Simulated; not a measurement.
## Run report: Ti, single-point calculation

- system: Ti (3 atoms in the cell)
- method: DFT, PBE, plane waves, PAW, no spin polarisation

The structure derives from a Materials Project entry. Some settings of this run were made unusual or wrong on purpose. Figures and captions count atoms from 1; the log counts them from 0 in places.

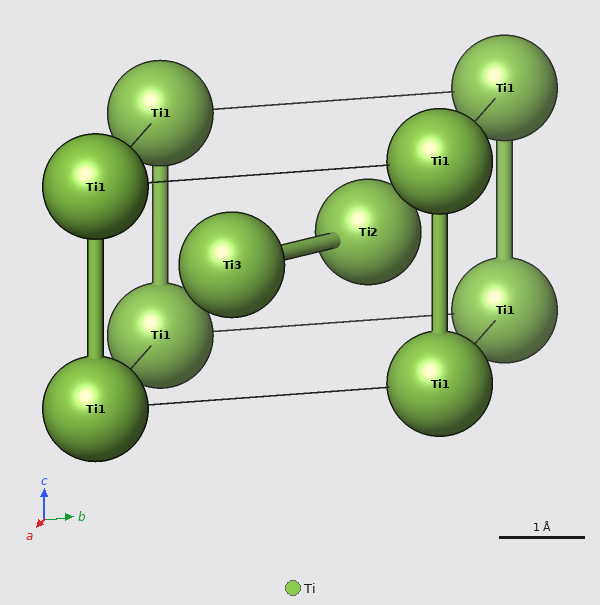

Figure 1. The input geometry (ball-and-stick view of the cell of the calculation, seen slightly off an axis; atoms are numbered from 1 in the order of the input).

## The input
```yaml
crystal:
  lattice:
    - [4.3526519759, 0.0, 0.0]
    - [-2.1763259879, 3.769507185, 0.0]
    - [0.0, 0.0, 2.7005255597]
  atoms:
    - { symbol: Ti, position: [0.0, 0.0, 0.0] }
    - { symbol: Ti, position: [0.3333333333, 0.6666666667, 0.5] }
    - { symbol: Ti, position: [0.6666666667, 0.3333333333, 0.5] }
basis:
  ecutwfc: 420
kpoints:
  mp_grid: { grid: [12, 12, 14] }
hamiltonian:
  xc: pbe
scf:
  occupations: { method: fixed }
  max_iter: 80
output:
  forces: true
  eigenvalues: true
  stress: true
```

Run on 1 thread of Intel Xeon (Granite Rapids), 32 GiB of memory available, shared host.

Run as:
```bash
dft run input.yaml --threads 1 --pin off --max-ram 3072MiB --backend cpu --events-out ev --progress --plain --runs-dir out
```

## Output
```
Engine: dft, x86_64-unknown-linux-gnu
Pseudopotentials: kind: paw
Pseudopotential: Ti, paw, valence charge 12, recommended cutoff 420 eV (normal), Ti.paw
Functional definition: PBE
  parameter kappa = 0.804
  parameter beta = 0.06672455060314922
  exchange = pbe_x(kappa = kappa, mu = beta*pi^2/3)
  correlation = pbe_c(beta = beta)
Crystal: 3 atoms, lattice volume = 44.308 Å³
Basis set: ecut = 420 eV, 903 PW (Γ), exchange–correlation on 60×60×40 points (8 copies of the dense FFT grid, shifted against one another)
Bands: 22, of which v1, the nominal top of the filled ones, is band 18 counted from 1 (17 counted from 0)
Symmetry: 24 space group operations
Space group: P6/mmm (ITA 191), of the structure as read, at distance tolerance 3.5e-5 Å
k-points: 152 of 2016
Non-local potential: Ti, projectors of the file, l = 0: 3, l = 1: 2, l = 2: 3, l = 3: 1
PAW form: soft (Blöchl's): semilocal exchange-correlation on the pseudo side does not see the compensation charge
PAW one-centre angular grid: Ti, 590 points (default); XC on 64 Gauss nodes
Initial density: superposition of atomic densities (neutral atoms: chi_scale 0, normalization atom), corrected by the library's trained network
Initial wavefunctions: pseudopotential atomic-orbital guess
Functional: x = pbe(κ = 0.804, μ = 0.2195149727645171), c = pbe(β = 0.06672455060314922)
SCF iter   1: F=—  HF=-7498.566204 eV  |F-HF|=—  |Δ(HF+E_count)|=         —  Δρ=9.34e-3  dr2=3.28e-2  ethr=1.77e-3  ⟨swp⟩=3.1  Hψ=12833  notcnv=0  defer=186
preconditioner: auto → none  [insulator: Δε(μ)=0.022 eV  Ē_g=2.730 eV  n_scr=8 (ndim 8)  ℏωp=19.3 eV  f_vac=0.000  ε∞_Penn≈51.1]
SCF iter   2: F=—  HF=-7498.558515 eV  |F-HF|=—  |Δ(HF+E_count)|=   7.69e-3  Δρ=7.16e-3  dr2=4.00e-2  ethr=9.11e-5  ⟨swp⟩=2.2  Hψ=6582  notcnv=0  defer=293
SCF iter   3: F=—  HF=-7498.590714 eV  |F-HF|=—  |Δ(HF+E_count)|=   3.22e-2  Δρ=2.20e-2  dr2=4.47e-1  ethr=9.11e-5  ⟨swp⟩=2.6  Hψ=5352  notcnv=0  defer=231  recentre
SCF iter   4: F=—  HF=-7498.555933 eV  |F-HF|=—  |Δ(HF+E_count)|=   3.48e-2  Δρ=1.63e-3  dr2=7.57e-4  ethr=9.11e-5  ⟨swp⟩=2.1  Hψ=4612  notcnv=0  defer=270
SCF iter   5: F=—  HF=-7498.556066 eV  |F-HF|=—  |Δ(HF+E_count)|=   1.32e-4  Δρ=9.52e-4  dr2=6.53e-4  ethr=2.10e-6  ⟨swp⟩=2.0  Hψ=4509  notcnv=0  defer=289
SCF iter   6: F=—  HF=-7498.556039 eV  |F-HF|=—  |Δ(HF+E_count)|=   2.68e-5  Δρ=4.25e-4  dr2=1.46e-4  ethr=1.81e-6  ⟨swp⟩=1.0  Hψ=3354  notcnv=0  defer=10
SCF iter   7: F=—  HF=-7498.556031 eV  |F-HF|=—  |Δ(HF+E_count)|=   8.27e-6  Δρ=6.67e-5  dr2=3.63e-6  ethr=4.06e-7  ⟨swp⟩=1.7  Hψ=3503  notcnv=0
SCF iter   8: F=—  HF=-7498.556006 eV  |F-HF|=—  |Δ(HF+E_count)|=   2.45e-5  Δρ=3.08e-6  dr2=2.27e-9  ethr=2.78e-10  ⟨swp⟩=3.9  Hψ=12828  notcnv=0
SCF iter   9: F=-7498.556006 eV  HF=-7498.556006 eV  |F-HF|=9.28e-10  |Δ(HF+E_count)|=  4.10e-10  Δρ=1.05e-6  dr2=1.01e-9  ethr=6.29e-12  ⟨swp⟩=1.9  Hψ=8443  notcnv=0
SCF 1 converged in 9 iterations: F = -7498.556006 eV  dr2 = 1.01e-9
  greatest PAW one-centre occupation: 0.999 electrons in one spin orbital (limit 2), on the Ti atom at site 0 (counted from 0), in its partial waves of l = 0
SCF converged after 9 iterations
Free energy (F): -7498.556006 eV
Harris-Foulkes:  -7498.556006 eV  (|F-HF|=9.28e-10)
Internal energy: -7498.556006 eV  (E = F + TS)
E sigma→0 (E₀):  -7498.556006 eV
Fermi energy:    16.287208 eV
--- Per-component energies (eV) ---
  E_band       = -370.549856
  E_kinetic    = 831.133996
  E_local      = -2178.482909  (includes V_loc(G=0)·N_el)
  E_nonlocal   = 25.798225
  E_hartree    = 919.681097
  E_xc         = -296.724564
  E_vxc        = -371.699542  (∫ρ·V_xc dr)
  E_paw        = -3145.241597  (= ΣΔE_a)
  E_vpaw       = -516.662177  (= ΣTr[D̂ρ^β])
  E_aug_tail   = 0.000385  (compensation charges beyond the density's cutoff)
  E_ewald      = -3654.720639
  E_smearing   = -0.000000  (= −TS)
  E_closure    = -0.000000  (closes the sum)
  Σ components = -7498.556006   (vs F -7498.556006, Δ=0.00e0)
--- Forces (eV/Å), atoms counted from 1 ---
  atom   1  Ti    -0.00000000    -0.00000000     0.00000000
  atom   2  Ti    -0.00000000     0.00000000     0.00000000
  atom   3  Ti     0.00000000    -0.00000000     0.00000000
  max |Σ_I F_I| component: 2.11e-30 eV/Å
--- Stress (GPa, compression-positive) ---
       22.945895      -0.000000       0.000000
        0.000000      22.945895       0.000000
        0.000000       0.000000      20.926748
  P = ⅓ Tr σ = 22.2728 GPa (222.728 kbar)
--- Band table (eV; the first three rows and the last of 152) ---
  k-point 0: bands = ["-40.5964", "-40.3089", "-40.0520", "-16.9846", "-16.9846", "-16.9732", "-16.9732", "-16.4474", "-16.1628", "-16.0492", "-16.0373", "-16.0373", "9.6607", "13.6053", "15.2664", "15.2664", "15.3544", "15.3544", "16.0391", "16.7746", "17.4711", "17.4711"]
  k-point 1: bands = ["-40.5897", "-40.3061", "-40.0475", "-16.9761", "-16.9761", "-16.9682", "-16.9682", "-16.4804", "-16.2034", "-16.0821", "-16.0387", "-16.0387", "9.7941", "13.7203", "15.1521", "15.1521", "15.2769", "15.2769", "16.2196", "16.8931", "17.4251", "17.4251"]
  k-point 2: bands = ["-40.5706", "-40.2985", "-40.0350", "-16.9539", "-16.9539", "-16.9517", "-16.9517", "-16.5716", "-16.3163", "-16.1736", "-16.0430", "-16.0430", "10.1810", "14.0329", "14.8459", "14.8459", "15.0672", "15.0672", "16.7459", "17.2456", "17.3707", "17.3707"]
  k-point 151: bands = ["-40.4492", "-40.1127", "-40.1127", "-17.3154", "-17.0305", "-17.0305", "-16.7171", "-16.6039", "-16.6039", "-16.4781", "-16.4781", "-15.9558", "12.8446", "14.4012", "14.4012", "14.7313", "14.7313", "14.8466", "16.7079", "16.7079", "16.8705", "16.8705"]
```

## What the run reported

```csv
quantity,value
outcome,converged
space group (tolerance 0.01 Å),P6/mmm (191)
electrons treated,36
free energy,−7498.5560 eV
Fermi energy,16.287 eV
gap on the k-point mesh,none (metallic)
pressure,22.27 GPa
largest force (length of the vector),under 0.001 eV/Å
wall time,5.1 s
peak memory,0.44 GiB
```

## What went wrong

The input was spoiled on purpose: fixed occupations whatever the gap (`scf.occupations`). Fixed occupations are valid only where a gap stays open. The run converged all the same; its numbers are those of the faulty input and shouldn't be used. Results for this metal are sensitive to the k-point mesh. Warnings of the run: filled and empty bands overlap.
